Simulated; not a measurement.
**CaBr: single-point calculation**

- system: CaBr (P-6m2, 2 atoms in the cell)
- method: DFT PBE, scalar-relativistic, plane waves, PAW, no spin polarisation

The structure derives from a Materials Project entry. It belongs to a series of runs on one base structure; here: as before, with the keys of group occ set back to the reference's.

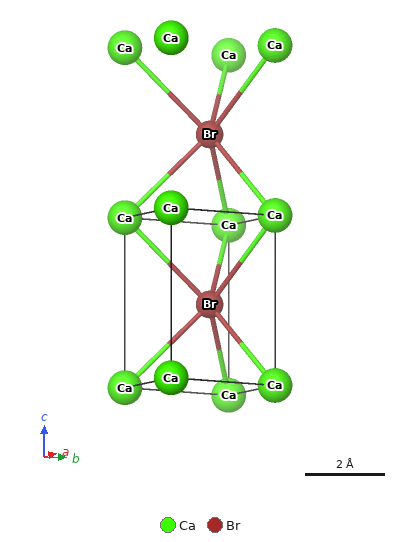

Fig. 1: The structure as given in the input (ball-and-stick view of the cell of the calculation, repeated 1 × 1 × 2, seen at an oblique angle). Near neighbours in the crystal (not all of them lie inside the picture): Ca has 6 Br at 3.13 Å; Br has 6 Ca at 3.13 Å.

**Input file**
```yaml
crystal:
  lattice:
    - [3.9170223818, 0.0, 0.0]
    - [-1.9585111909, 3.3922408898, 0.0]
    - [0.0, 0.0, 4.341034]
  atoms:
    - { symbol: Ca, position: [0.0, 0.0, 0.0] }
    - { symbol: Br, position: [0.3333333333, 0.6666666667, 0.5] }
basis:
  ecutwfc: 280
kpoints:
  mp_grid: { grid: [6, 6, 4] }
hamiltonian:
  xc: pbe
scf:
  occupations: { method: gaussian, width: 0.1 }
  eigensolver: { mixed_precision: false }
  max_iter: 97
output:
  forces: true
  stress: true
  eigenvalues: true
```

Machine: 1 thread of an x86-64 CPU, shared host.

Command:
```bash
dft run input.yaml --threads 1 --pin off --max-ram 1331MiB --backend cpu --events-out ev --progress --plain --runs-dir out
```

**What the program printed**
```
Warning: basis.ecutwfc = 280 eV is below the records' recommended 420 eV, and the density's cutoff is lower with it unless basis.ecutrho_ratio is high enough to keep the records' density cutoff: compare with a run at a higher cutoff
Engine: dft, x86_64-unknown-linux-gnu
Pseudopotentials: kind: paw
Pseudopotential: Ca, paw, valence charge 10, recommended cutoff 420 eV (normal), Ca.paw
Pseudopotential: Br, paw, valence charge 7, recommended cutoff 420 eV (normal), Br.paw
Functional definition: PBE
  parameter kappa = 0.804
  parameter beta = 0.06672455060314922
  exchange = pbe_x(kappa = kappa, mu = beta*pi^2/3)
  correlation = pbe_c(beta = beta)
Crystal: 2 atoms, lattice volume = 57.681 Å³
Basis set: ecut = 280 eV, 575 PW (Γ), exchange–correlation on 48×48×48 points (8 copies of the dense FFT grid, shifted against one another)
Bands: 13, of which v1, the nominal top of the filled ones, is band 9 counted from 1 (8 counted from 0)
Symmetry: 12 space group operations
Space group: P-6m2 (ITA 187), of the structure as read, at distance tolerance 3.9e-5 Å
k-points: 21 of 144 (time reversal used)
Non-local potential: Ca, projectors of the file, l = 0: 3, l = 1: 2, l = 2: 2
Non-local potential: Br, projectors of the file, l = 0: 2, l = 1: 2, l = 2: 2
PAW form: soft (Blöchl's): semilocal exchange-correlation on the pseudo side does not see the compensation charge
PAW one-centre angular grid: Ca, 110 points (default); XC on 64 Gauss nodes
PAW one-centre angular grid: Br, 110 points (default); XC on 64 Gauss nodes
Initial density: superposition of atomic densities (neutral atoms: chi_scale 0, normalization atom), corrected by the library's trained network
Initial wavefunctions: pseudopotential atomic-orbital guess
Functional: x = pbe(κ = 0.804, μ = 0.2195149727645171), c = pbe(β = 0.06672455060314922)
SCF iter   1: F=—  HF=-4602.412986 eV  |F-HF|=—  |Δ(HF+E_count)|=         —  Δρ=3.18e-3  dr2=4.69e-3  ethr=1.77e-3  ⟨swp⟩=6.9  Hψ=1790  notcnv=0
preconditioner: auto → none  [metal: Δε(μ)=0.082 eV  Ē_g=7.123 eV  σ=0.100 eV  W_gap=0.43  n_scr=8 (ndim 8)  ℏωp=12.9 eV  f_vac=0.000  D(μ)=2.99/eV (n_scr^D=22)  sad-step TF]
SCF iter   2: F=—  HF=-4602.413172 eV  |F-HF|=—  |Δ(HF+E_count)|=   1.86e-4  Δρ=1.75e-3  dr2=1.39e-3  ethr=2.76e-5  ⟨swp⟩=1.8  Hψ=511  notcnv=0
SCF iter   3: F=—  HF=-4602.413562 eV  |F-HF|=—  |Δ(HF+E_count)|=   3.90e-4  Δρ=3.28e-4  dr2=1.23e-4  ethr=8.17e-6  ⟨swp⟩=2.6  Hψ=374  notcnv=0
SCF iter   4: F=—  HF=-4602.413545 eV  |F-HF|=—  |Δ(HF+E_count)|=   1.71e-5  Δρ=9.37e-5  dr2=3.14e-6  ethr=7.24e-7  ⟨swp⟩=2.9  Hψ=457  notcnv=0
SCF iter   5: F=—  HF=-4602.413468 eV  |F-HF|=—  |Δ(HF+E_count)|=   7.69e-5  Δρ=1.68e-5  dr2=2.34e-7  ethr=1.85e-8  ⟨swp⟩=2.2  Hψ=391  notcnv=0
SCF iter   6: F=-4602.413468 eV  HF=-4602.413468 eV  |F-HF|=1.26e-9  |Δ(HF+E_count)|=   3.11e-8  Δρ=2.93e-6  dr2=6.40e-9  ethr=5.88e-10  ⟨swp⟩=7.1  Hψ=1474  notcnv=0
SCF 1 converged in 6 iterations: F = -4602.413468 eV  dr2 = 6.40e-9
  greatest PAW one-centre occupation: 0.995 electrons in one spin orbital (limit 2), on the Ca atom at site 0 (counted from 0), in its partial waves of l = 0
SCF converged after 6 iterations
Free energy (F): -4602.413468 eV
Harris-Foulkes:  -4602.413468 eV  (|F-HF|=1.26e-9)
Internal energy: -4602.398666 eV  (E = F + TS)
E sigma→0 (E₀):  -4602.406067 eV
Entropy (-TS):   -0.014803 eV (-7.401 meV/atom)
Fermi energy:    7.938277 eV
--- Per-component energies (eV) ---
  E_band       = -159.928240
  E_kinetic    = 411.964762
  E_local      = -958.983096  (includes V_loc(G=0)·N_el)
  E_nonlocal   = 133.935293
  E_hartree    = 302.213232
  E_xc         = -401.875469
  E_vxc        = -275.047826  (∫ρ·V_xc dr)
  E_paw        = -3105.053084  (= ΣΔE_a)
  E_vpaw       = -76.223350  (= ΣTr[D̂ρ^β])
  E_aug_tail   = -0.000026  (compensation charges beyond the density's cutoff)
  E_ewald      = -984.600277
  E_smearing   = -0.014803  (= −TS)
  E_closure    = 0.000000  (closes the sum)
  Σ components = -4602.413468   (vs F -4602.413468, Δ=0.00e0)
--- Forces (eV/Å), atoms counted from 1 ---
  atom   1  Ca     0.00000000    -0.00000000    -0.00000000
  atom   2  Br     0.00000000     0.00000000     0.00000000
  max |Σ_I F_I| component: 8.33e-17 eV/Å
--- Stress (GPa, compression-positive) ---
        0.208870       0.000000      -0.000000
        0.000000       0.208870      -0.000000
       -0.000000      -0.000000       1.072319
  P = ⅓ Tr σ = 0.4967 GPa (4.967 kbar)
--- Band table (eV; the first three rows and the last of 21) ---
  k-point 0: bands = ["-34.5049", "-15.5532", "-15.4373", "-15.4373", "-9.6333", "2.3903", "3.3640", "3.3640", "6.1276", "8.4953", "10.2837", "10.2837", "10.8032"]
  k-point 1: bands = ["-34.5062", "-15.5881", "-15.4397", "-15.4397", "-9.5544", "1.4789", "3.3996", "3.3996", "7.5656", "9.0355", "9.7594", "9.7594", "10.8266"]
  k-point 2: bands = ["-34.5056", "-15.6175", "-15.4392", "-15.4392", "-9.4582", "0.8398", "3.4356", "3.4356", "8.9299", "9.5761", "9.5761", "10.0152", "10.4698"]
  k-point 20: bands = ["-34.4945", "-15.5648", "-15.5209", "-15.5126", "-9.2352", "1.7535", "1.8090", "2.0314", "8.2018", "10.4034", "10.4950", "11.2569", "11.2716"]
```

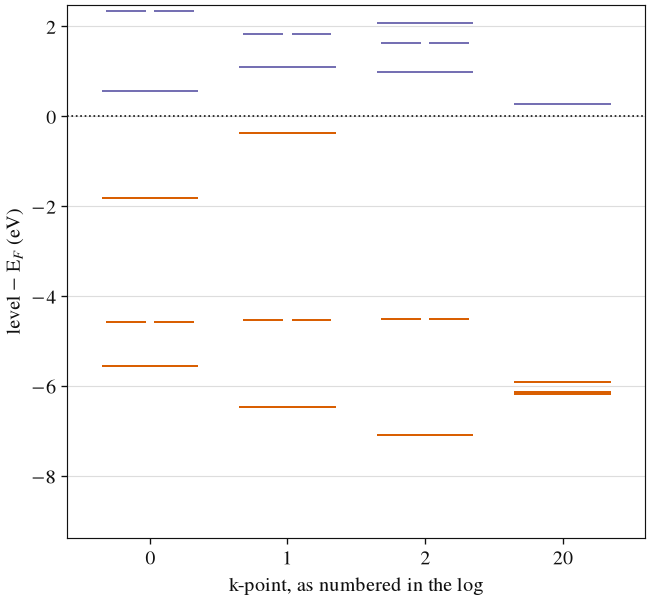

Fig. 2: Kohn–Sham levels near the Fermi level (dotted) at the few k-points that the log prints; levels within 0.02 eV of each other stand side by side. The system is metallic on the full mesh.

**Key numbers**

```json
{"quantity": "outcome", "value": "converged"}
{"quantity": "space group (tolerance 0.01 Å)", "value": "P-6m2 (187)"}
{"quantity": "electrons treated", "value": "17"}
{"quantity": "free energy", "value": "−4602.4135 eV"}
{"quantity": "Fermi energy", "value": "7.938 eV"}
{"quantity": "gap on the k-point mesh", "value": "none (metallic)"}
{"quantity": "pressure", "value": "0.50 GPa"}
{"quantity": "largest force (length of the vector)", "value": "under 0.001 eV/Å"}
{"quantity": "wall time", "value": "1.9 s"}
{"quantity": "peak memory", "value": "0.29 GiB"}
```

**Notes**

The program warns: the cutoff is below the recommended one. The cell holds an odd number of electrons but the run has no spin polarisation, so it comes out as a metal.
